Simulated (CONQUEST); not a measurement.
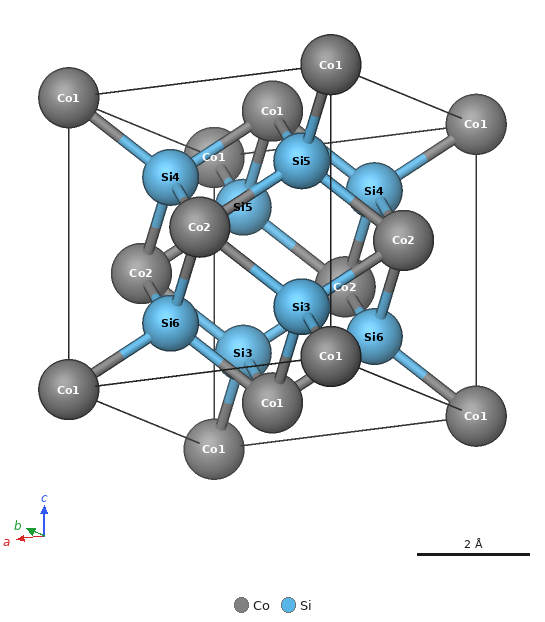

**Figure 1.** The input geometry (ball-and-stick view of the cell 2 times as large as that of the calculation, set on its symmetry axes, seen at an oblique angle; atoms are numbered from 1 in the order of the input). Near neighbours in the crystal (not all of them lie inside the picture): Co has 8 Si at 2.32 Å; Si has 4 Co at 2.32 Å.

CoSi2: single-point calculation

The run: single-point calculation of CoSi2 (Fm-3m, 6 atoms in the cell). Method and program: Kohn-Sham DFT of a periodic cell, SOGGA, PseudoDojo NC PBEsol, spin-polarised (CONQUEST 1.3).

The structure derives from an entry of the Crystallography Open Database.

### Input
```
IO.Title CoSi2
IO.Coordinates coords.dat
IO.FractionalAtomicCoords T
IO.Iprint 2
IO.Iprint_init 1
General.NumberOfSpecies 3
General.PseudopotentialType hamann
General.FunctionalType -150130
General.DifferentFunctional T
AtomMove.TypeOfRun static
AtomMove.FullStress T
Grid.GridCutoff 100
DM.SolutionMethod diagon
Diag.MPMesh T
Diag.GammaCentred T
Diag.MPMeshX 6
Diag.MPMeshY 6
Diag.MPMeshZ 4
Diag.kT 0.00183747
minE.SCTolerance 1e-6
SC.MaxIters 100
IO.AtomChargeOutput T
Spin.SpinPolarised T
Spin.FixSpin F
SC.LinearMixingFactor 0.3
SC.MaxPulay 8
%block ChemicalSpeciesLabel
1 58.930 Co_1
2 58.930 Co_2
3 28.090 Si
%endblock
%block Co_1
Atom.SpinNeUp 8.5450
Atom.SpinNeDn 8.4550
%endblock
%block Co_2
Atom.SpinNeUp 9.6650
Atom.SpinNeDn 7.3350
%endblock
%block Si
Atom.SpinNeUp 2.0000
Atom.SpinNeDn 2.0000
%endblock
```

Run on 1 thread of Intel Xeon (Sapphire Rapids), 16 GiB of memory available, shared host.

Launch command:
```bash
Conquest
```

### The program's output
```
Simulation cell dimensions:     7.1569 a0 x     7.1569 a0 x    10.1214 a0

      Atomic coordinates (a0)
         Atom         X         Y         Z  Species
            1    0.0000    0.0000    0.0000        1
            2    3.5784    3.5784    5.0607        2
            3    0.0000    3.5784    2.5303        3
            4    3.5784    0.0000    7.5910        3
            5    0.0000    3.5784    7.5910        3
            6    3.5784    0.0000    2.5303        3

         Monkhorst-Pack mesh:   6 x   6 x   4 gamma-centred
        This calculation includes non-local pseudopotentials,
         with a maximum core radius of      7.03599865

    Job title: CoSi2
    Job to be run: static calculation

    Ground state search:
      Support functions represented with PAO basis
      1:1 PAO to SF mapping
      Spin-polarised electrons; population difference free
      Solving for the K matrix using diagonalisation
      Using Fermi-Dirac smearing

    Integration grid size:     36 x   36 x   48

    Integration grid spacing:  0.199 a0 x 0.199 a0 x 0.211 a0

    Number of species:  3
    --------------------------------------------------------
    |   #  mass (au)  Charge (e)  SF Rad (a0)  NSF  Label  |
    --------------------------------------------------------
    |   1     58.930      17.000        6.958   10  Co_1   |
    |   2     58.930      17.000        6.958   10  Co_2   |
    |   3     28.090       4.000        7.380    4  Si     |
    --------------------------------------------------------
          SCF tolerance:                 0.00000100
          SCF iterations:               100

    LibXC version:  6. 2. 2
    Using the GGA functional Second-order generalized gradient approximation
    Using the GGA functional Perdew, Burke & Ernzerhof

           radial cut-off to be used is taken to be max PAO cut-off radius for this species:    6.703416

           greatest ang. mom. for making density from PAOs:  2

           radial cut-off to be used is taken to be max PAO cut-off radius for this species:    6.703416

           greatest ang. mom. for making density from PAOs:  2

           radial cut-off to be used is taken to be max PAO cut-off radius for this species:    7.035999

           greatest ang. mom. for making density from PAOs:  1
    Minimum blocs/proc is      972. Maximum blocs/proc is      972
    set_atom_dens: In set_atomic_density, electrons (spin=1):      26.210000000000
    set_atom_dens: In set_atomic_density, electrons (spin=2):      23.790000000000
 matrix_size & matrix_size_padH =           36          36

    Screened ion int: energy:    -251.088409079168 Ha

    new_SC_potl: Starting.  Tolerance:  0.10000E-05

    PulayMixSC: Starting Pulay mixing, A_up =  0.300 A_dn =  0.300
    PulayMixSC: Spin populations are to be relaxed.
          Harris-Foulkes Energy            :      -322.105909439291850 Ha
          GroundState Energy (E-(1/2)TS)   :      -322.106244339726175 Ha
          Free Energy (E-TS)               :      -322.106579240160499 Ha
          DFT Total Energy                 :      -321.150888729045505 Ha
          Total number of electrons        :        49.999999999999403
          Number of electrons spin up      :        26.210000000000399
          Number of electrons spin down    :        23.789999999999001
          Spin polarisation (NeUP - NeDN)  :         2.420000000001398
    PulayMixSC: Pulay iteration     1 residual:              0.13017E-01
          Harris-Foulkes Energy            :      -322.036305948430424 Ha
          GroundState Energy (E-(1/2)TS)   :      -322.036906594505581 Ha
          Free Energy (E-TS)               :      -322.037507240580737 Ha
          DFT Total Energy                 :      -321.351394778835072 Ha
          Total number of electrons        :        50.000015629560764
          Number of electrons spin up      :        25.886053023178121
          Number of electrons spin down    :        24.113962606382643
          Spin polarisation (NeUP - NeDN)  :         1.772090416795479
    PulayMixSC: Pulay iteration     2 residual:              0.84506E-02
          Harris-Foulkes Energy            :      -321.949443313610004 Ha
          GroundState Energy (E-(1/2)TS)   :      -321.949762448814909 Ha
          Free Energy (E-TS)               :      -321.950081584019813 Ha
          DFT Total Energy                 :      -321.887609391161334 Ha
          Total number of electrons        :        50.000019123206002
          Number of electrons spin up      :        25.800245798328753
          Number of electrons spin down    :        24.199773324877249
          Spin polarisation (NeUP - NeDN)  :         1.600472473451504
    PulayMixSC: Pulay iteration     3 residual:              0.56939E-02
          Harris-Foulkes Energy            :      -321.964846685615669 Ha
          GroundState Energy (E-(1/2)TS)   :      -321.965299572015454 Ha
          Free Energy (E-TS)               :      -321.965752458415182 Ha
          DFT Total Energy                 :      -321.593523938879287 Ha
          Total number of electrons        :        50.000046423599713
          Number of electrons spin up      :        25.184230066254873
          Number of electrons spin down    :        24.815816357344843
          Spin polarisation (NeUP - NeDN)  :         0.368413708910030
    PulayMixSC: Pulay iteration     4 residual:              0.51805E-02
          Harris-Foulkes Energy            :      -321.948438448523973 Ha
          GroundState Energy (E-(1/2)TS)   :      -321.948845472539801 Ha
          Free Energy (E-TS)               :      -321.949252496555573 Ha
          DFT Total Energy                 :      -321.922854172503776 Ha
          Total number of electrons        :        50.000047939255083
          Number of electrons spin up      :        25.135302268444534
          Number of electrons spin down    :        24.864745670810549
          Spin polarisation (NeUP - NeDN)  :         0.270556597633984
    PulayMixSC: Pulay iteration     5 residual:              0.16457E-02
          Harris-Foulkes Energy            :      -321.946888477326695 Ha
          GroundState Energy (E-(1/2)TS)   :      -321.947196029966108 Ha
          Free Energy (E-TS)               :      -321.947503582605520 Ha
          DFT Total Energy                 :      -321.938829628916892 Ha
          Total number of electrons        :        50.000048586509493
          Number of electrons spin up      :        25.083027301542394
          Number of electrons spin down    :        24.917021284967099
          Spin polarisation (NeUP - NeDN)  :         0.166006016575295
    PulayMixSC: Pulay iteration     6 residual:              0.11847E-02
          Harris-Foulkes Energy            :      -321.947009375488562 Ha
          GroundState Energy (E-(1/2)TS)   :      -321.947340091475894 Ha
          Free Energy (E-TS)               :      -321.947670807463226 Ha
          DFT Total Energy                 :      -321.944631232260463 Ha
          Total number of electrons        :        50.000046390560271
          Number of electrons spin up      :        25.057993903776861
          Number of electrons spin down    :        24.942052486783410
          Spin polarisation (NeUP - NeDN)  :         0.115941416993451
    PulayMixSC: Pulay iteration     7 residual:              0.74716E-03
          Harris-Foulkes Energy            :      -321.947096934063154 Ha
          GroundState Energy (E-(1/2)TS)   :      -321.947434041624547 Ha
          Free Energy (E-TS)               :      -321.947771149185940 Ha
          DFT Total Energy                 :      -321.946747396300339 Ha
          Total number of electrons        :        50.000043671818084
          Number of electrons spin up      :        24.992976591228771
          Number of electrons spin down    :        25.007067080589312
          Spin polarisation (NeUP - NeDN)  :        -0.014090489360541
    PulayMixSC: Pulay iteration     8 residual:              0.28662E-03
          Harris-Foulkes Energy            :      -321.947066589165161 Ha
          GroundState Energy (E-(1/2)TS)   :      -321.947401501498803 Ha
          Free Energy (E-TS)               :      -321.947736413832445 Ha
          DFT Total Energy                 :      -321.946795863942327 Ha
          Total number of electrons        :        50.000043681495768
          Number of electrons spin up      :        25.001674341575693
          Number of electrons spin down    :        24.998369339920071
          Spin polarisation (NeUP - NeDN)  :         0.003305001655622
    PulayMixSC: Pulay iteration     9 residual:              0.23448E-03
          Harris-Foulkes Energy            :      -321.947056966817513 Ha
          GroundState Energy (E-(1/2)TS)   :      -321.947388669700160 Ha
          Free Energy (E-TS)               :      -321.947720372582808 Ha
          DFT Total Energy                 :      -321.947038933510271 Ha
          Total number of electrons        :        50.000042596467580
          Number of electrons spin up      :        24.994875202150926
          Number of electrons spin down    :        25.005167394316658
          Spin polarisation (NeUP - NeDN)  :        -0.010292192165732
    PulayMixSC: Pulay iteration    10 residual:              0.74395E-04
          Harris-Foulkes Energy            :      -321.947060655163341 Ha
          GroundState Energy (E-(1/2)TS)   :      -321.947391656600018 Ha
          Free Energy (E-TS)               :      -321.947722658036696 Ha
          DFT Total Energy                 :      -321.947055674115234 Ha
          Total number of electrons        :        50.000042764810459
          Number of electrons spin up      :        24.991400509185450
          Number of electrons spin down    :        25.008642255625006
          Spin polarisation (NeUP - NeDN)  :        -0.017241746439556
    PulayMixSC: Pulay iteration    11 residual:              0.54257E-04
          Harris-Foulkes Energy            :      -321.947059369774877 Ha
          GroundState Energy (E-(1/2)TS)   :      -321.947391070658398 Ha
          Free Energy (E-TS)               :      -321.947722771541919 Ha
          DFT Total Energy                 :      -321.947056654532048 Ha
          Total number of electrons        :        50.000043313389781
          Number of electrons spin up      :        24.995334994531856
          Number of electrons spin down    :        25.004708318857926
          Spin polarisation (NeUP - NeDN)  :        -0.009373324326070
    PulayMixSC: Pulay iteration    12 residual:              0.29115E-04
          Harris-Foulkes Energy            :      -321.947059671622242 Ha
          GroundState Energy (E-(1/2)TS)   :      -321.947391331334643 Ha
          Free Energy (E-TS)               :      -321.947722991047044 Ha
          DFT Total Energy                 :      -321.947058208136525 Ha
          Total number of electrons        :        50.000043784605666
          Number of electrons spin up      :        25.000050666569077
          Number of electrons spin down    :        24.999993118036592
          Spin polarisation (NeUP - NeDN)  :         0.000057548532485
    PulayMixSC: Pulay iteration    13 residual:              0.16685E-04
          Harris-Foulkes Energy            :      -321.947059818835669 Ha
          GroundState Energy (E-(1/2)TS)   :      -321.947391465032979 Ha
          Free Energy (E-TS)               :      -321.947723111230289 Ha
          DFT Total Energy                 :      -321.947059625216298 Ha
          Total number of electrons        :        50.000043098820761
          Number of electrons spin up      :        24.999303268646937
          Number of electrons spin down    :        25.000739830173824
          Spin polarisation (NeUP - NeDN)  :        -0.001436561526887
    PulayMixSC: Pulay iteration    14 residual:              0.52308E-05
          Harris-Foulkes Energy            :      -321.947059828099327 Ha
          GroundState Energy (E-(1/2)TS)   :      -321.947391508072144 Ha
          Free Energy (E-TS)               :      -321.947723188044961 Ha
          DFT Total Energy                 :      -321.947059827480871 Ha
          Total number of electrons        :        50.000043232656473
          Number of electrons spin up      :        24.999893969277103
          Number of electrons spin down    :        25.000149263379370
          Spin polarisation (NeUP - NeDN)  :        -0.000255294102267
    PulayMixSC: Pulay iteration    15 residual:              0.12084E-05
          Harris-Foulkes Energy            :      -321.947059533179527 Ha
          GroundState Energy (E-(1/2)TS)   :      -321.947391216501501 Ha
          Free Energy (E-TS)               :      -321.947722899823418 Ha
          DFT Total Energy                 :      -321.947059532533217 Ha
          Total number of electrons        :        50.000044194654805
          Number of electrons spin up      :        25.000027580889562
          Number of electrons spin down    :        25.000016613765240
          Spin polarisation (NeUP - NeDN)  :         0.000010967124322
    PulayMixSC: Pulay iteration    16 residual:              0.28738E-06
    PulayMixSC: Reached SCF tolerance of  0.28738E-06 after     16 iterations
      | Number of electrons (u/d)=        25.000028       25.000017
      |* band energy as 2Tr[K.H] =       -53.581493415092304 Ha
      |  screened ion-ion energy =      -251.088409079167889 Ha
      |  Ha correction           =        -4.235047850881012 Ha
      |  XC correction           =       -13.042104291899186 Ha
      | GS Energy as E-(1/2)TS   =      -321.947391216501501 Ha
      | Free Energy as E-TS      =      -321.947722899823418 Ha
      |* Harris-Foulkes energy   =      -321.947059533179527 Ha
      |* DFT total energy        =      -321.947059532533217 Ha
      |  estimated accuracy      =        -0.000000000646310 Ha

    force: Forces on atoms (Ha/a0)
    force:  Atom   X              Y              Z
    force:     1  -0.0000000000  -0.0000000000  -0.0000000000
    force:     2   0.0000000000   0.0000000000  -0.0000000000
    force:     3   0.0000000000   0.0000000000  -0.0000046974
    force:     4   0.0000000000   0.0000000000   0.0000046974
    force:     5   0.0000000000   0.0000000000   0.0000046974
    force:     6   0.0000000000   0.0000000000  -0.0000046974

    force: Maximum force :        0.00000470(Ha/a0) on atom         6 in z direction
    force: Force Residual:        0.00000384 Ha/a0
    force: Total stress:        -27.98974199     0.00000000     0.00000000 GPa
                             0.00000000   -27.98974199     0.00000000
                             0.00000000     0.00000000   -28.11711487
    force: Average pressure:     28.03219961 GPa

    force: Finished force
    get_E_and_F: Change in energy during last step of electronic optimisation:  0.29492E-06

    BIBLIOGRAPHY: Please consider citing the following references in the conquest.bib file

    CONQUEST:         Bowler2002pt, Miyazaki2004, Nakata2020
    Basis:            Bowler2019
    DM:               Bowler:2006xr
    Pseudopotentials: Hamann2013, Bowler2019
    XC references from LibXC:
      J. P. Perdew, K. Burke, and M. Ernzerhof.,  Phys. Rev. Lett. 77, 3865 (1996)

    Warnings written to file Conquest_warnings; please check
```

### File coords.dat
```
    7.1568915705     0.0000000000     0.0000000000
    0.0000000000     7.1568915705     0.0000000000
    0.0000000000     0.0000000000    10.1213731235
6
  0.0000000000   0.0000000000   0.0000000000 1 T T T
  0.5000000000   0.5000000000   0.5000000000 2 T T T
  0.0000000000   0.5000000000   0.2500000000 3 T T T
  0.5000000000   0.0000000000   0.7500000000 3 T T T
  0.0000000000   0.5000000000   0.7500000000 3 T T T
  0.5000000000   0.0000000000   0.2500000000 3 T T T
```

### Summary

```json
{"quantity": "outcome", "value": "converged"}
{"quantity": "space group (tolerance 0.01 Å)", "value": "Fm-3m (225)"}
{"quantity": "electrons treated", "value": "50"}
{"quantity": "free energy", "value": "−8760.6438 eV"}
{"quantity": "Fermi energy", "value": "−4.743 eV"}
{"quantity": "gap on the k-point mesh", "value": "none (metallic)"}
{"quantity": "net moment of the cell", "value": "0.00 μB"}
{"quantity": "pressure", "value": "28.03 GPa"}
{"quantity": "largest force (length of the vector)", "value": "under 0.001 eV/Å"}
{"quantity": "wall time", "value": "45 s"}
{"quantity": "peak memory", "value": "0.36 GiB"}
```

### Remarks

Further notes kept with the run: read_and_write: Functional in input file differs to pseudopotential but proceeding: -150130 -116133. Points of doubt noted for this run: potential of other functional; small atomic basis. The cell is under a pressure of 28 GPa at this level, so it is not at its equilibrium volume.
